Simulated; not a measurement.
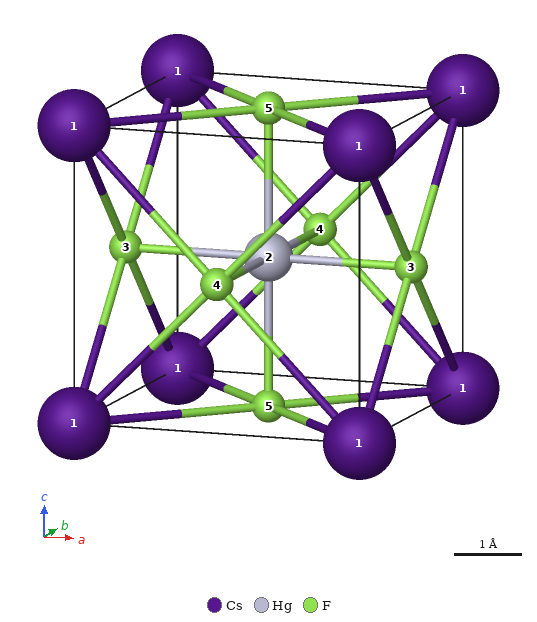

*The structure (ball-and-stick view of the cell of the calculation, seen slightly off an axis; atoms are numbered from 1 in the order of the input). An atom can appear more than once, as a periodic image.*

## Single-point calculation, with input and output: CsHgF3

- system: CsHgF3 (Pm-3m, 5 atoms in the cell)
- method: DFT, PBE, plane waves, PAW, spin-orbit coupling

The structure derives from an entry of the Crystallography Open Database. Figures and captions count atoms from 1; the log counts them from 0 in places.

## Input
```yaml
crystal:
  lattice:
    - [4.5700001117, 0.0, 0.0]
    - [0.0, 4.5700001117, 0.0]
    - [0.0, 0.0, 4.5700001117]
  atoms:
    - { symbol: Cs, position: [0.0, 0.0, 0.0] }
    - { symbol: Hg, position: [0.5, 0.5, 0.5] }
    - { symbol: F, position: [0.0, 0.5, 0.5] }
    - { symbol: F, position: [0.5, 0.0, 0.5] }
    - { symbol: F, position: [0.5, 0.5, 0.0] }
basis:
  ecutwfc: "22.0 Ry"
  ecutrho_ratio: 4
kpoints:
  mp_grid: { grid: [6, 6, 6] }
hamiltonian:
  xc: pbe
scf:
  occupations: { method: gaussian, width: 0.05 }
  initial_density: { chi_scale: 0.3 }
  mixing: { preconditioner: kerker }
output:
  forces: true
  stress: true
magnetization:
  noncollinear: true
  spin_orbit: true
```

Machine: 8 threads of Arm Neoverse V2, 24 GiB of memory available, shared host.

Launch command:
```bash
dft run input.yaml --threads 8 --pin off --max-ram 15360MiB --backend cpu --events-out ev --progress --plain --runs-dir out
```

## The program's output
```
Warning: basis.ecutwfc = 299.325248705868 eV is below the records' recommended 420 eV, and the density's cutoff is lower with it unless basis.ecutrho_ratio is high enough to keep the records' density cutoff: compare with a run at a higher cutoff
Warning: basis.ecutrho_ratio = 4 (ecutrho = 1197.300994823472 eV) is below the records' recommended 1680 eV
Engine: dft, aarch64-unknown-linux-gnu
Pseudopotentials: kind: paw_fr
Pseudopotential: Cs, paw_fr, valence charge 9, recommended cutoff 420 eV (normal), Cs.paw#standard-fr
Pseudopotential: Hg, paw_fr, valence charge 20, recommended cutoff 420 eV (normal), Hg.paw#standard-fr
Pseudopotential: F, paw_fr, valence charge 7, recommended cutoff 420 eV (normal), F.paw#standard-fr
Functional definition: PBE
  parameter kappa = 0.804
  parameter beta = 0.06672455060314922
  exchange = pbe_x(kappa = kappa, mu = beta*pi^2/3)
  correlation = pbe_c(beta = beta)
non-collinear run that drives no moment, with spin-orbit: no starting moment large enough to seed its density (crystal.atoms[].spin), no starting occupations that ask for one, no magnetisation constraint and no magnetic field, so the semilocal B_xc is pinned to zero
Crystal: 5 atoms, lattice volume = 95.444 Å³
Basis set: ecut = 299.325248705868 eV, 1141 PW (Γ), exchange–correlation on 54×54×54 points (8 copies of the dense FFT grid, shifted against one another)
Bands: 60, of which v1, the nominal top of the filled ones, is band 50 counted from 1 (49 counted from 0)
Symmetry: 48 space group operations + 48 with time reversal
Magnetic group: BNS 221.93 (UNI 1595), of the structure as read, at distance tolerance 4.6e-5 Å
k-points: 20 of 216
Projection manifold: j_resolved (fully-relativistic pseudo-atomic orbitals)
Non-local potential: Cs, projectors of the file, l = 0: 3, l = 1: 4, l = 2: 4, l = 3: 4
Non-local potential: Hg, projectors of the file, l = 0: 3, l = 1: 4, l = 2: 4, l = 3: 2
Non-local potential: F, projectors of the file, l = 0: 2, l = 1: 4, l = 2: 2
PAW form: soft (Blöchl's): semilocal exchange-correlation on the pseudo side does not see the compensation charge
PAW one-centre angular grid: Cs, 194 points (default); XC on 64 Gauss nodes
PAW one-centre angular grid: Hg, 590 points (default); XC on 64 Gauss nodes
PAW one-centre angular grid: F, 110 points (default); XC on 64 Gauss nodes
Initial density: superposition of atomic densities (chi_scale 0.3, normalization cell, long waves kept (reshape's long-wave potential 0.00 eV rms))
Initial wavefunctions: pseudopotential atomic-orbital guess
Functional: x = pbe(κ = 0.804, μ = 0.2195149727645171), c = pbe(β = 0.06672455060314922)
spin=Noncollinear: Kerker preconditioning applied to the charge; magnetization (m_x, m_y, m_z) channels mix plain (no charge-response kernel on spin).
SCF iter   1: F=—  HF=-22136.311632 eV  |F-HF|=—  |Δ(HF+E_count)|=         —  Δρ=9.20e-1  dr2=1.04e3  dr2_m=0.00e0 (ungated)  ethr=3.10e-3  |M|=0.00e0 ∫|m|=0.00e0 μB  |m|>n=0.0e0 m-floor=0.0e0 τ_xc=0.0e0  β_m=0.30  ⟨swp⟩=14.3  Hψ=4783  notcnv=0
SCF iter   2: F=—  HF=-21969.529199 eV  |F-HF|=—  |Δ(HF+E_count)|=    1.67e2  Δρ=1.88e-1  dr2=5.11e1  dr2_m=0.00e0 (ungated)  ethr=3.10e-3  |M|=0.00e0 ∫|m|=0.00e0 μB  |m|>n=0.0e0 m-floor=0.0e0 τ_xc=0.0e0  β_m=0.33  ⟨swp⟩=12.4  Hψ=4731  notcnv=0  defer=52
SCF iter   3: F=—  HF=-21958.736284 eV  |F-HF|=—  |Δ(HF+E_count)|=    1.08e1  Δρ=1.00e-1  dr2=1.41e1  dr2_m=0.00e0 (ungated)  ethr=3.10e-3  |M|=0.00e0 ∫|m|=0.00e0 μB  |m|>n=0.0e0 m-floor=0.0e0 τ_xc=0.0e0  β_m=0.60  ⟨swp⟩=6.0  Hψ=1735  notcnv=0  defer=64
SCF iter   4: F=—  HF=-21954.007391 eV  |F-HF|=—  |Δ(HF+E_count)|=    4.73e0  Δρ=3.06e-2  dr2=1.52e0  dr2_m=0.00e0 (ungated)  ethr=3.10e-3  |M|=0.00e0 ∫|m|=0.00e0 μB  |m|>n=0.0e0 m-floor=0.0e0 τ_xc=0.0e0  β_m=0.66  ⟨swp⟩=4.5  Hψ=1405  notcnv=0  defer=58
SCF iter   5: F=—  HF=-21953.646754 eV  |F-HF|=—  |Δ(HF+E_count)|=   3.61e-1  Δρ=1.49e-2  dr2=4.22e-1  dr2_m=0.00e0 (ungated)  ethr=3.03e-3  |M|=0.00e0 ∫|m|=0.00e0 μB  |m|>n=0.0e0 m-floor=0.0e0 τ_xc=0.0e0  β_m=0.81  ⟨swp⟩=2.9  Hψ=1094  notcnv=0  defer=58
SCF iter   6: F=—  HF=-21953.580875 eV  |F-HF|=—  |Δ(HF+E_count)|=   6.59e-2  Δρ=6.47e-3  dr2=1.19e-1  dr2_m=0.00e0 (ungated)  ethr=8.44e-4  |M|=0.00e0 ∫|m|=0.00e0 μB  |m|>n=0.0e0 m-floor=0.0e0 τ_xc=0.0e0  β_m=0.90  ⟨swp⟩=3.1  Hψ=1144  notcnv=0  defer=62
SCF iter   7: F=—  HF=-21953.562395 eV  |F-HF|=—  |Δ(HF+E_count)|=   1.85e-2  Δρ=3.66e-3  dr2=4.31e-2  dr2_m=0.00e0 (ungated)  ethr=2.37e-4  |M|=0.00e0 ∫|m|=0.00e0 μB  |m|>n=0.0e0 m-floor=0.0e0 τ_xc=0.0e0  β_m=0.95  ⟨swp⟩=3.4  Hψ=1074  notcnv=0  defer=60
SCF iter   8: F=—  HF=-21953.551993 eV  |F-HF|=—  |Δ(HF+E_count)|=   1.04e-2  Δρ=2.46e-3  dr2=2.00e-2  dr2_m=0.00e0 (ungated)  ethr=8.63e-5  |M|=0.00e0 ∫|m|=0.00e0 μB  |m|>n=0.0e0 m-floor=0.0e0 τ_xc=0.0e0  β_m=0.91  ⟨swp⟩=3.0  Hψ=767  notcnv=0  defer=60
SCF iter   9: F=—  HF=-21953.544117 eV  |F-HF|=—  |Δ(HF+E_count)|=   7.88e-3  Δρ=1.24e-3  dr2=4.92e-3  dr2_m=0.00e0 (ungated)  ethr=4.00e-5  |M|=0.00e0 ∫|m|=0.00e0 μB  |m|>n=0.0e0 m-floor=0.0e0 τ_xc=0.0e0  β_m=0.95  ⟨swp⟩=3.2  Hψ=1072  notcnv=0  defer=62
SCF iter  10: F=—  HF=-21953.541752 eV  |F-HF|=—  |Δ(HF+E_count)|=   2.36e-3  Δρ=1.67e-4  dr2=3.26e-5  dr2_m=0.00e0 (ungated)  ethr=9.85e-6  |M|=0.00e0 ∫|m|=0.00e0 μB  |m|>n=0.0e0 m-floor=0.0e0 τ_xc=0.0e0  β_m=0.98  ⟨swp⟩=2.6  Hψ=1121  notcnv=0  defer=60
SCF iter  11: F=—  HF=-21953.541814 eV  |F-HF|=—  |Δ(HF+E_count)|=   6.20e-5  Δρ=5.73e-5  dr2=2.54e-6  dr2_m=0.00e0 (ungated)  ethr=6.52e-8  |M|=0.00e0 ∫|m|=0.00e0 μB  |m|>n=0.0e0 m-floor=0.0e0 τ_xc=0.0e0  β_m=0.99  ⟨swp⟩=2.0  Hψ=931  notcnv=0  defer=60
SCF iter  12: F=—  HF=-21953.541818 eV  |F-HF|=—  |Δ(HF+E_count)|=   4.05e-6  Δρ=2.53e-5  dr2=3.81e-7  dr2_m=0.00e0 (ungated)  ethr=5.07e-9  |M|=0.00e0 ∫|m|=0.00e0 μB  |m|>n=0.0e0 m-floor=0.0e0 τ_xc=0.0e0  β_m=0.95  ⟨swp⟩=2.0  Hψ=990  notcnv=0  defer=60
SCF iter  13: F=-21953.541818 eV  HF=-21953.541818 eV  |F-HF|=1.69e-8  |Δ(HF+E_count)|=   4.26e-7  Δρ=3.01e-6  dr2=6.37e-9  dr2_m=0.00e0 (ungated)  ethr=2.00e-10  |M|=0.00e0 ∫|m|=0.00e0 μB  |m|>n=0.0e0 m-floor=0.0e0 τ_xc=0.0e0  ⟨swp⟩=15.9  Hψ=3541  notcnv=0
SCF 1 converged in 13 iterations: F = -21953.541818 eV  dr2 = 6.37e-9
  greatest PAW one-centre occupation: 1.000 electrons in one spin orbital (limit 2), on the Hg atom at site 1 (counted from 0), in its partial waves of l = 0
```

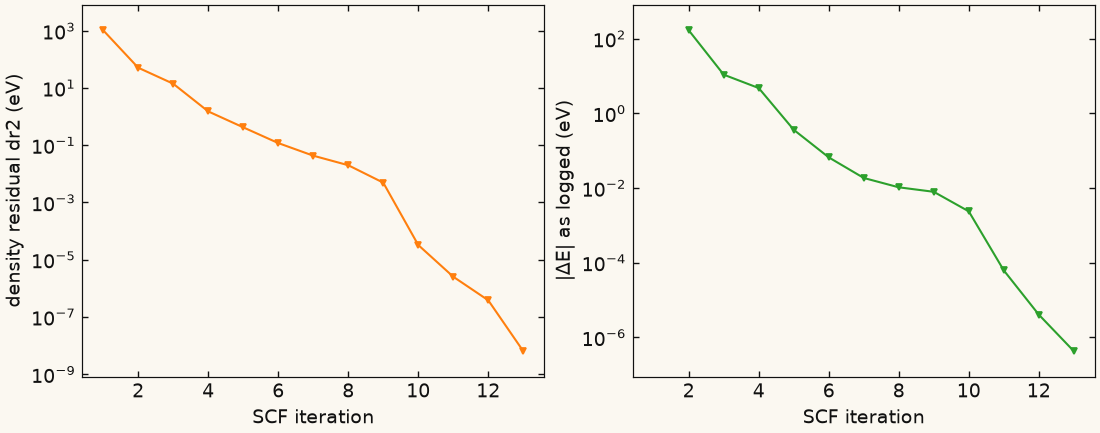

*Convergence of the self-consistent field: density residual dr2 and size of the energy change against the SCF iteration.*

The residual falls at every step.

```
SCF converged after 13 iterations
Magnetization: |M| = 0.0000 μB,  M = (+0.0000, +0.0000, +0.0000) μB
Absolute magnetization: 0.0000 μB (∫|m|)
  site 0: m = (+0.0000, +0.0000, +0.0000) μB, |m| = 0.0000 μB  (R = 1.33 Å)
  site 1: m = (+0.0000, +0.0000, +0.0000) μB, |m| = 0.0000 μB  (R = 0.94 Å)
  site 2: m = (+0.0000, +0.0000, +0.0000) μB, |m| = 0.0000 μB  (R = 0.94 Å)
  site 3: m = (+0.0000, +0.0000, +0.0000) μB, |m| = 0.0000 μB  (R = 0.94 Å)
  site 4: m = (+0.0000, +0.0000, +0.0000) μB, |m| = 0.0000 μB  (R = 0.94 Å)
Free energy (F): -21953.541818 eV
Harris-Foulkes:  -21953.541818 eV  (|F-HF|=1.69e-8)
Internal energy: -21953.541818 eV  (E = F + TS)
E sigma→0 (E₀):  -21953.541818 eV
Fermi energy:    6.115406 eV
--- Per-component energies (eV) ---
  E_band       = -607.757708
  E_kinetic    = 1383.207059
  E_local      = -5754.643704  (includes V_loc(G=0)·N_el)
  E_nonlocal   = 295.801285
  E_hartree    = 2407.767817
  E_xc         = -638.258320
  E_vxc        = -700.821303  (∫ρ·V_xc dr)
  E_paw        = -15641.767727  (= ΣΔE_a)
  E_vpaw       = -646.870482  (= ΣTr[D̂ρ^β])
  E_aug_tail   = 0.032720  (compensation charges beyond the density's cutoff)
  E_ewald      = -4005.680948
  E_smearing   = -0.000000  (= −TS)
  E_closure    = 0.000000  (closes the sum)
  Σ components = -21953.541818   (vs F -21953.541818, Δ=0.00e0)
--- Forces (eV/Å), atoms counted from 1 ---
  atom   1  Cs     0.00000000    -0.00000000     0.00000000
  atom   2  Hg    -0.00000000     0.00000000     0.00000000
  atom   3  F      0.00000000    -0.00000000    -0.00000000
  atom   4  F      0.00000000     0.00000000    -0.00000000
  atom   5  F      0.00000000    -0.00000000     0.00000000
  max |Σ_I F_I| component: 1.07e-28 eV/Å
--- Stress (GPa, compression-positive) ---
        3.496741       0.000000       0.000000
        0.000000       3.496741       0.000000
        0.000000       0.000000       3.496741
  P = ⅓ Tr σ = 3.4967 GPa (34.967 kbar)
```

## Key numbers

- outcome: converged
- space group (tolerance 0.01 Å): Pm-3m (221)
- electrons treated: 50
- free energy: −21953.5418 eV
- Fermi energy: 6.115 eV
- net moment of the cell: 0.00 μB
- integrated absolute moment: 0.00 μB
- pressure: 3.50 GPa
- largest force (length of the vector): under 0.001 eV/Å
- wall time: 3.1 s (CPU time 22 s)
- peak memory: 0.78 GiB

## Remarks

Settings chosen away from the usual ones: scf.initial_density.chi_scale = 0.3, basis.ecutwfc = "22.0 Ry", scf.mixing.preconditioner = "kerker". These settings are looser than, or depart from, a standard set-up, so the numbers are not reference values for this system. Warnings of the run: the cutoff is below the recommended one.
